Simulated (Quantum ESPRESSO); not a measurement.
# How volume changes the magnetism of Fe₃Ge

Fe₃Ge, cubic, space group Pm3̄m (No. 221), with a = 3.661 Å. Three magnetic states were followed over a range of volumes, computed with PBE in Quantum ESPRESSO (a plane-wave cutoff of 544 eV and 8 × 8 × 8 k-points); the cell was scaled and nothing relaxed.

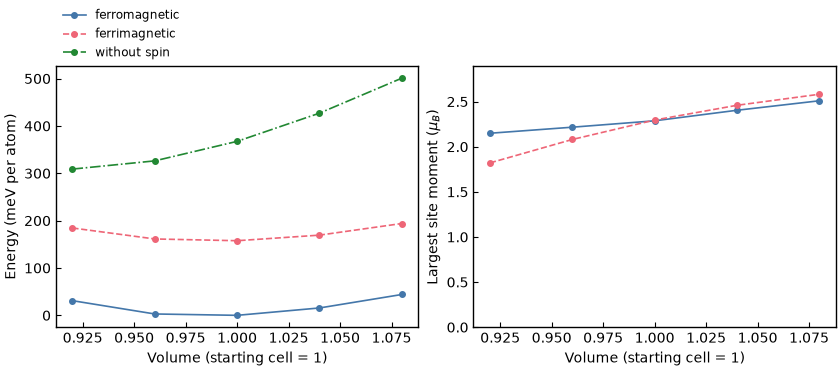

In the ferrimagnetic state 5.3 of 8 magnetic neighbours at 2.59 Å are antiparallel. Of the states tried, the ferromagnetic one is lowest at every volume. In the ferromagnetic state the largest moment grows from 2.15 to 2.51 μB as the cell expands from 0.92 to 1.08. Whether the real crystal orders in this way isn't compared here. The cell is a computed one from the Materials Project, not a measured one.

Measured cost of this study's runs, whether or not they are used above (Quantum ESPRESSO's pw.x, SCF, Fe3Ge, 4 atoms, k-mesh 8×8×8, cutoff 544.2 eV), all on 2 MPI ranks of Intel Xeon Platinum 8488C (Sapphire Rapids), shared host:

| level | runs | wall time |
| --- | --- | --- |
| PBE, spin-polarised | 10 | 31 s to 1.8 min each |
| PBE | 5 | 17 to 20 s each |

[This study's Quantum ESPRESSO runs used version 7.5.]
